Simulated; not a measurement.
# SiC (F-43m): Mo_Si, q = 0, part 2 of 2

Wanted: the geometry of Mo_Si at charge 0 in SiC (F-43m), and the states that it brings. We take a cell of 64 host atoms with 1 Si taken out and 1 Mo put in.

Plane-wave PAW DFT, HSE06; relaxation and single points of a defect supercell.

So far: Starting point; Relaxing the atoms, HSE06.

In doubt: the hybrid run may have settled on a false gap or state (steps 2, 3), so the values of those runs are not to be relied on; a hybrid run on one k-point (steps 2, 3), which bears on gaps, levels and energies.

## 2. Relaxing the atoms, HSE06 (continued)

Level of this step: plane-wave PAW DFT, HSE06; relaxation of all atoms of a defect supercell.

Step by step:

```csv
step,energy less that of the first step (eV),largest force component (eV/Å)
1,0.0000,3.9739
2,-2.5178,1.7446
3,-3.1673,0.5009
4,-3.2175,0.0441
5,-3.2175,0.0440
6,-3.2181,0.0022
7,-3.2181,0.0022
```

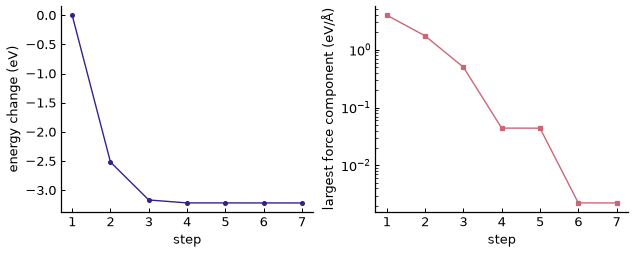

Energy and largest force along the relaxation.

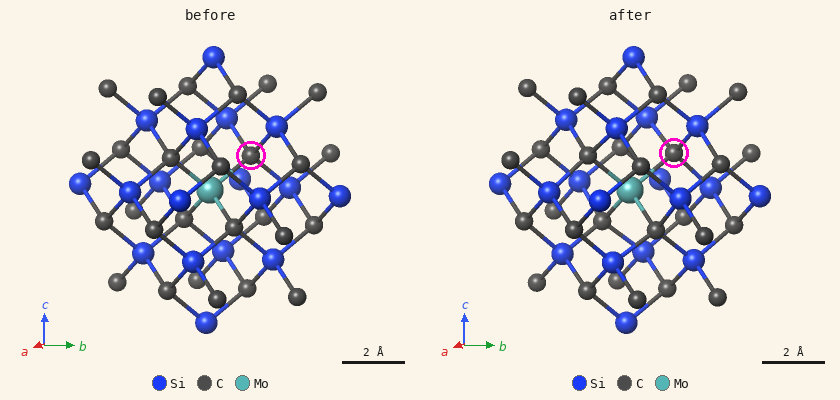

Before and after: the atoms that start within 5 Å of the centre. C31, which moves most, is ringed if it is among them.

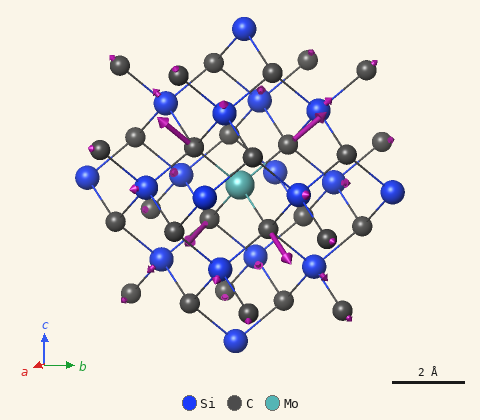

Displacements in the relaxation from the typed sites near the centre, exaggerated, the mean shift taken out; the longest in the cell stands for 0.14 Å.

The atoms that moved most (Å, from the sites as typed, ahead of the random displacement, the mean shift of all atoms taken out):

```csv
atom,dx,dy,dz,length
C31,-0.083,0.083,-0.083,0.144
C8,-0.083,-0.083,0.083,0.143
C53,0.083,-0.083,-0.083,0.143
C46,0.083,0.083,0.083,0.143
Si28,-0.022,-0.003,-0.022,0.031
Si27,-0.022,0.022,0.003,0.031
Si12,-0.022,0.003,0.022,0.031
Si19,-0.022,-0.022,-0.003,0.031
```

The largest force component ends at 0.0022 eV/Å, within the tolerance of 0.01 eV/Å. The energy fell by 3.22 eV, counted from the randomly displaced start.

Neighbours of Mo57 at the end:

```csv
atom,distance (Å)
C31,2.030
C8,2.030
C46,2.030
C53,2.030
Si58,3.112
Si42,3.112
Si27,3.112
Si50,3.112
Si28,3.112
Si12,3.112
Si19,3.112
Si59,3.112
Si34,3.112
Si60,3.112
Si51,3.112
Si44,3.112
```

## 3. Levels and charges at this geometry

This run also reports how far each state near the gap is spread, and the spin density at the nuclei.

q0_M2.point/input.yaml reads:

```yaml
crystal:
  checkpoint: "../q0_M2.relax_smeared.run"
  host: checkpoint
basis:
  ecutwfc: 420
  xc_grid: 2
hamiltonian:
  xc: hse06
kpoints:
  mp_grid: { grid: [1, 1, 1] }
magnetization:
  spin_polarized: true
  initial_magnetization: 2
  spin_locking: { lock_magnetization: hard }
scf:
  occupations: { method: fermi_dirac, width: 0.01 }
  max_iter: 100
output:
  forces: true
  eigenvalues: true
  charged_corrections:
    epsilon: 7.01
    static_epsilon: 10.34
    defect_position: [0.5, 0.5, 0.5]
  eigenstates: { localisation: true }
  populations: true
  efg: {}
  write_density: true
  write_potential: true
  volumetric_format: npy
checkpoint:
  read: "../q0_M2.relax_smeared.run"
  write: "../q0_M2.point.run"
  compress: false
  write_wavefunctions: false
  write_every: 100000
```

Command:

```console
$ dft run input.yaml --threads 4 --pin off --max-ram 11304MiB --backend cpu --events-out ev --progress --plain --runs-dir out
```

Numbers of over 12 decimals in the logs are rounded to 6 here.

Log:

```text
[...]
Warning: the atoms were moved onto the symmetric positions of the space group found under crystal.symmetry.tolerance 1.0e-5 (fractional; [...]
Warning: checkpoint.read: the run can stay near the saved state's solution: 56 site(s) moved relative to the saved geometry (max |Δs| = 4.315e-6 fractional); [...]
crystal.checkpoint: the structure is that of <dir>, a `relax` run, at its step 7: its result, under hse06 at a charge of 0 e; 64 atoms read, 1 with a starting moment; crystal.structure_sha256 for this input is
[...]
Mo: output.efg is read without spin–orbit coupling, which moves field gradients at and beside such atoms by some per cent and up to a factor of two; PAW files take it under magnetization.noncollinear and magnetization.spin_orbit
[...]
Crystal: 64 atoms, lattice volume = 661.620 Å³
Basis set: ecut = 420 eV, 13037 PW (Γ), exchange–correlation on 120×120×120 points (8 copies of the dense FFT grid, shifted against one another)
Bands: 198, of which v1, the nominal top of the filled ones, is band 133 counted from 1 (132 counted from 0)
Symmetry: 2 space group operations
[...]
k-points: 1
[...]
SCF iter  10: F=-32701.963275 eV  HF=-32701.963275 eV  |F-HF|=1.17e-7  |Δ(HF+E_count)|=   1.16e-7  Δρ=6.72e-6 (↑6.25e-6 ↓6.72e-6)  dr2=1.56e-7  dr2_m=2.38e-7  M=2.000 μB ∫|m|=2.216 μB  ethr=8.83e-10  ⟨swp⟩=3.0  Hψ=753  notcnv=0
SCF 1 stopped early in 10 iterations: F = -32701.963275 eV  dr2 = 1.56e-7
[...]
Frozen-core exchange: fock
SCF iter   1: F=—  HF=-32724.175510 eV  |F-HF|=—  |Δ(HF+E_count)|=         —  Δρ=3.21e-3 (↑3.00e-3 ↓3.21e-3)  dr2=1.73e-1  dr2_m=3.49e-3  M=2.000 μB ∫|m|=2.269 μB  β_m=0.30  ethr=5.85e-10  ⟨swp⟩=17.5  Hψ=3515  notcnv=0
[...]
SCF iter   7: F=-32724.204944 eV  HF=-32724.204945 eV  |F-HF|=1.47e-7  |Δ(HF+E_count)|=   9.39e-6  Δρ=3.80e-5 (↑3.80e-5 ↓3.27e-5)  dr2=5.17e-6  dr2_m=6.67e-6  M=2.000 μB ∫|m|=2.301 μB  ethr=5.85e-10  ⟨swp⟩=4.0  Hψ=1106  notcnv=0
SCF 2 stopped early in 7 iterations: F = -32724.204944 eV  dr2 = 5.17e-6
[...]
hybrid outer 1: dexx = +1.068e-1 eV, tail = 5.89e-5 eV
SCF iter   1: F=—  HF=-32724.204022 eV  |F-HF|=—  |Δ(HF+E_count)|=         —  Δρ=2.48e-5 (↑2.48e-5 ↓1.39e-5)  dr2=8.96e-6  dr2_m=1.01e-6  M=2.000 μB ∫|m|=2.302 μB  β_m=0.30  ethr=1.11e-7  ⟨swp⟩=6.5  Hψ=885  notcnv=0
[...]
SCF iter   9: F=-32724.204024 eV  HF=-32724.204024 eV  |F-HF|=1.09e-9  |Δ(HF+E_count)|=  4.66e-10  Δρ=1.87e-7 (↑1.54e-7 ↓1.87e-7)  dr2=1.27e-9  dr2_m=1.92e-11  M=2.000 μB ∫|m|=2.304 μB  ethr=4.02e-12 (applied; sched 1.00e-12)  ⟨swp⟩=2.0  Hψ=662  notcnv=0
SCF 3 converged in 9 iterations: F = -32724.204024 eV  dr2 = 1.27e-9
[...]
Magnetization: 2.0000 μB (134.0000 up, 132.0000 down)
Absolute magnetization: 2.3080 μB (∫|ρ↑−ρ↓|, with the PAW one-centre terms)
[...]
Per-site moments (μB) at R_I (Å): [(-8.658153659332754e-6, 0.776790), (0.000182015, 0.776903), (0.000181632, 0.776882), [... 61 left out ...]
Free energy (F): -32724.204024 eV
[...]
Internal energy: -32724.204024 eV  (E = F + TS)
E sigma→0 (E₀):  -32724.204024 eV
Fermi energy:    10.730273 (↑ 10.730390, ↓ 10.234873) eV
[...]
--- Forces (eV/Å), atoms counted from 1 ---
  atom   1  Si     0.00007004    -0.00008294     0.00008294
  atom   2  Si    -0.00016639    -0.00049975     0.00049975
  [... 5 atoms left out ...]
  atom   8  C      0.00143808    -0.00034988     0.00034988
  [... 22 atoms left out ...]
  atom  31  C      0.00102438    -0.00005251     0.00005251
  [... 2 atoms left out ...]
  atom  34  Si     0.00046754     0.00073962    -0.00073962
  [... 9 atoms left out ...]
  atom  44  Si    -0.00027270     0.00043760    -0.00066721
  [... 1 atom left out ...]
  atom  46  C     -0.00149043     0.00086087     0.00049260
  [... 3 atoms left out ...]
  atom  50  Si    -0.00107063    -0.00004042     0.00028228
  atom  51  Si    -0.00027270     0.00066721    -0.00043760
  [... 1 atom left out ...]
  atom  53  C     -0.00149043    -0.00049260    -0.00086087
  [... 3 atoms left out ...]
  atom  57  Mo     0.00078448    -0.00037494     0.00037494
  [... 2 atoms left out ...]
  atom  60  Si     0.00014964    -0.00024236     0.00090604
  [... 4 atoms left out ...]
  max |Σ_I F_I| component: 1.87e-5 eV/Å
--- PAW observables at the nuclei: V_zz in 10²¹ V/m², potentials from the cell's mean, atoms counted from 1 ---
  [... 14 lines on atoms farther from the defect left out ...]
  atom   8  C  V_zz =    -0.070008   η = 0.0055   by run symmetry: allowed
            electrostatic potential = -418.879744 V   contact ρ = 865.279517 e/Å³   contact ρ_s (e/Å³): all electrons -0.166581, valence -0.182442
  [... 44 lines on atoms farther from the defect left out ...]
  atom  31  C  V_zz =    -0.070468   η = 0.0036   by run symmetry: allowed
[...]
atom  34  Si V_zz =    -0.803802   η = 0.3566   by run symmetry: allowed
[...]
atom  44  Si V_zz =    -0.803296   η = 0.3597   by run symmetry: allowed
[...]
atom  46  C  V_zz =    -0.069446   η = 0.0046   by run symmetry: allowed
[...]
atom  50  Si V_zz =    -0.802952   η = 0.3560   by run symmetry: allowed
[...]
atom  51  Si V_zz =    -0.803296   η = 0.3597   by run symmetry: allowed
[...]
atom  53  C  V_zz =    -0.069446   η = 0.0046   by run symmetry: allowed
[...]
atom  57  Mo V_zz =    -0.010232   η = 0.3861   by run symmetry: allowed
[...]
atom  60  Si V_zz =    -0.802973   η = 0.3597   by run symmetry: allowed
[...]
--- Band table (eV) ---
[...]
--- Löwdin populations: 64 sites ---
  site symbol       q [e]    m [muB]
     0     Si      2.8960     0.0001
     1     Si      2.8960     0.0002
  [... 5 atoms left out ...]
     7      C      4.9276    -0.0367
  [... 22 atoms left out ...]
    30      C      4.9276    -0.0367
  [... 2 atoms left out ...]
    33     Si      2.9175     0.0212
  [... 9 atoms left out ...]
    43     Si      2.9174     0.0212
  [... 1 atom left out ...]
    45      C      4.9276    -0.0367
  [... 3 atoms left out ...]
    49     Si      2.9175     0.0212
    50     Si      2.9174     0.0212
  [... 1 atom left out ...]
    52      C      4.9276    -0.0367
  [... 3 atoms left out ...]
    56     Mo     13.1651     1.8375
  [... 2 atoms left out ...]
    59     Si      2.9175     0.0212
  [... 4 atoms left out ...]
  spilling = 0.009664 (of n_electrons = 266.000000)
```

Run time: 2.7 min. Hardware: 4 threads of Arm Neoverse V2, shared host; peak memory 2.1 GiB; 10 min of CPU time.

Reading the cycles: dr2 is the Hartree energy of the density residual (eV), the measure of convergence; HF is the Harris–Foulkes estimate of the energy, which meets the free energy F at convergence.

States next to the filling edge at the first k-point, on the run's own zero (eigenstates.tsv). The participation number counts the atoms that a state is spread over, of 64; bands count from 0.

```csv
spin,band,energy (eV),occupation,participation,largest share on,share
down,126,8.092,1.00,16.0,Mo57,0.13
down,127,8.092,1.00,14.8,C8,0.19
down,128,8.092,1.00,16.7,C31,0.16
down,129,9.052,1.00,46.1,C40,0.04
down,130,9.052,1.00,45.8,C15,0.03
down,131,9.052,1.00,45.9,C37,0.03
down,132,11.417,0.00,57.9,Mo57,0.03
down,133,11.418,0.00,57.8,Mo57,0.03
down,134,11.418,0.00,57.8,Mo57,0.03
down,135,13.003,0.00,3.6,Mo57,0.52
down,136,13.003,0.00,3.6,Mo57,0.52
up,128,8.001,1.00,40.8,C32,0.05
up,129,9.041,1.00,45.9,C40,0.04
up,130,9.041,1.00,45.4,C15,0.04
up,131,9.041,1.00,45.4,C37,0.03
up,132,10.085,1.00,3.3,Mo57,0.54
up,133,10.085,1.00,3.3,Mo57,0.54
up,134,11.380,0.00,56.6,Mo57,0.04
up,135,11.380,0.00,56.1,Mo57,0.04
up,136,11.380,0.00,56.1,Mo57,0.04
up,137,13.591,0.00,9.6,Mo57,0.30
up,138,13.591,0.00,9.5,Mo57,0.30
```

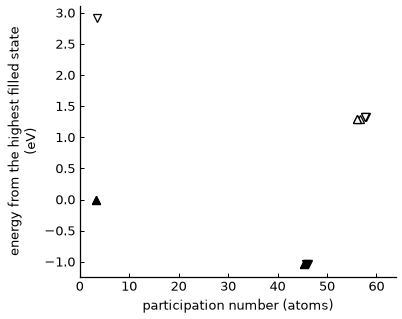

States next to the filling edge at the first k-point: energy against spread. Filled marks are occupied, open marks empty; triangles up and down are the spins.

Under HSE06 at the zone centre alone, the highest filled state is spin up, spread over 3 of 64 atoms, and the lowest empty one, 1.29 eV above it, is spin up, spread over 57 of 64 atoms.

Valence electrons by atom (Löwdin), nearest atoms first, with the excess over far atoms of the same element, which can also hold differences between inequivalent host sites (the log counts sites from 0):

```csv
atom,distance from the centre (Å),electrons,excess
Mo57,0.00,13.165,-
C53,2.03,4.928,-0.089
C46,2.03,4.928,-0.089
C8,2.03,4.928,-0.089
C31,2.03,4.928,-0.089
Si51,3.11,2.917,0.021
Si44,3.11,2.917,0.021
Si34,3.11,2.917,0.021
```

The largest moments in the atoms' spheres: Mo57 1.00, C31 -0.02, C8 -0.02, C46 -0.02, C53 -0.02, Si50 0.01 μB.

Contact couplings A = (2/3) μ0 ge μB gN μN ρs / (2S h), for each element's most abundant magnetic isotope:

```csv
atom,isotope,distance from the centre (Å),contact spin density (e/Å³),A (MHz)
Mo57,95Mo,0.00,-3.00,65.0
Si42,29Si,3.11,0.415,-27.4
Si50,29Si,3.11,0.415,-27.4
Si59,29Si,3.11,0.415,-27.3
Si60,29Si,3.11,0.415,-27.3
Si12,29Si,3.11,0.415,-27.3
Si19,29Si,3.11,0.415,-27.3
Si34,29Si,3.11,0.415,-27.3
Si58,29Si,3.11,0.415,-27.3
Si44,29Si,3.11,0.415,-27.3
```

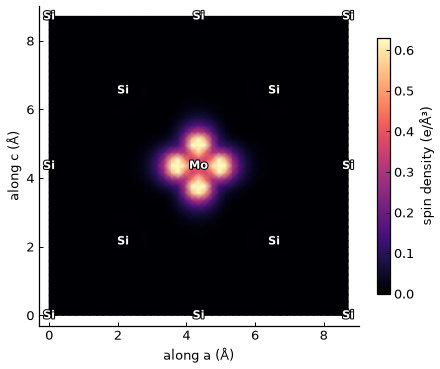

Spin density in the ac plane at fractional y = 0.500, through the centre, with atoms of Si and Mo within 0.45 Å of it.

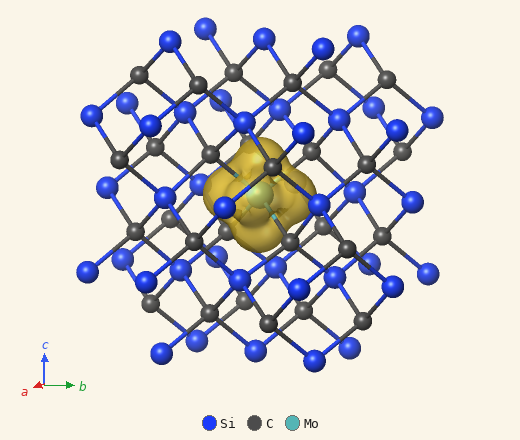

Surface of spin density = 0.032 e/Å³, which holds about 70 % of the integral of its size. Atoms within 5.5 Å of the centre are drawn.

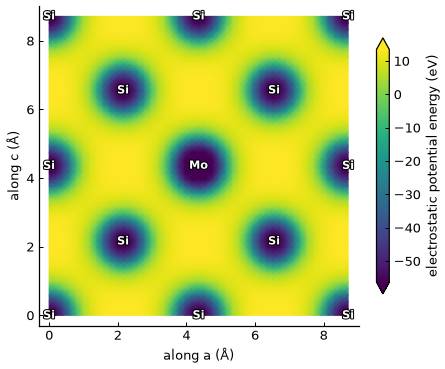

Electrostatic potential energy in the ac plane at fractional y = 0.500, through the centre, with atoms of Si and Mo within 0.45 Å of it. With pseudopotentials it is smooth inside the atoms' cores, unlike the true potential.

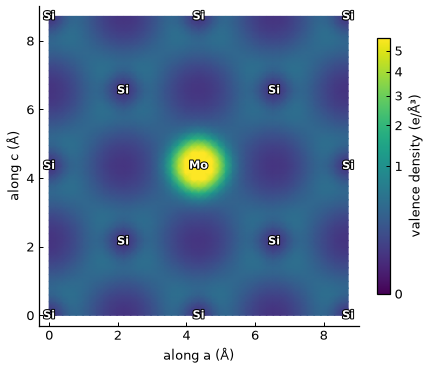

Valence density in the ac plane at fractional y = 0.500, through the centre, with atoms of Si and Mo within 0.45 Å of it. It is the smooth field of the valence electrons, not physical close to the nuclei. The colour scale is stretched toward low values.

From the caveats of place-levels on the HSE06 run of this state at the zone centre alone, each cut to its opening words:

- charge 0 (2 μB): its only k-point is the zone centre, where a defect's energies can be off by tenths of an eV or more
- charge 0 (2 μB): flagged: stability check not made

## 4. Results

* charge: 0
* total moment: 2.00 μB, locked in the input
* energy gained in the first finished relaxation of this state as set up: 3.22 eV, from the randomly displaced start
* largest displacement from the ideal sites: 0.14 Å
* neighbours of Mo57: C 2.03, C 2.03, C 2.03, C 2.03, Si 3.11, Si 3.11, Si 3.11, Si 3.11, Si 3.11, Si 3.11, Si 3.11, Si 3.11, Si 3.11, Si 3.11 Å
* move of Mo57 off its site: 0.00 Å
* highest filled state at the first k-point: spin up, spread over 3 of 64 atoms
* lowest empty state at the first k-point: 1.29 eV above it, spin up, spread over 57 of 64 atoms
* largest contact hyperfine coupling: 65 MHz (95Mo, Mo57)

At charge 0 the cell relaxes by 3.22 eV from its start (a figure that depends in part on that start) in its first finished relaxation; after the last one (HSE06) atoms stand up to 0.14 Å from the ideal sites; at the first k-point the highest filled state is spread over 3 of 64 atoms and the lowest empty one lies 1.29 eV above it. place-levels (HSE06) holds charge 0 at 2 μB. The energy fell by 3.218 eV from the randomly displaced start; against the sites as typed, C31 ends farthest off, by 0.14 Å, once the mean shift is taken out. Keep in mind: sampling at the zone centre alone can move energies of charged and open-shell states by tenths of an eV or more in cells of this size; the images are only 8.7 Å apart.

[Logs are printed without paths, hosts, clocks, repeated set-up lines and the standing remarks that a program may print on its own settings, such as how far it seeks lower states.]

[Hosts, paths, dates, database ids (printed as entryN), source tags and the programs' standing remarks are cut or masked in the printed files.]

[A defect's name tells the site on which it was built; relaxed atoms can leave that site.]

[For some hosts the program warned that the k-mesh of the response run may be too coarse for force constants and the static dielectric constant; such warnings are not shown here.]
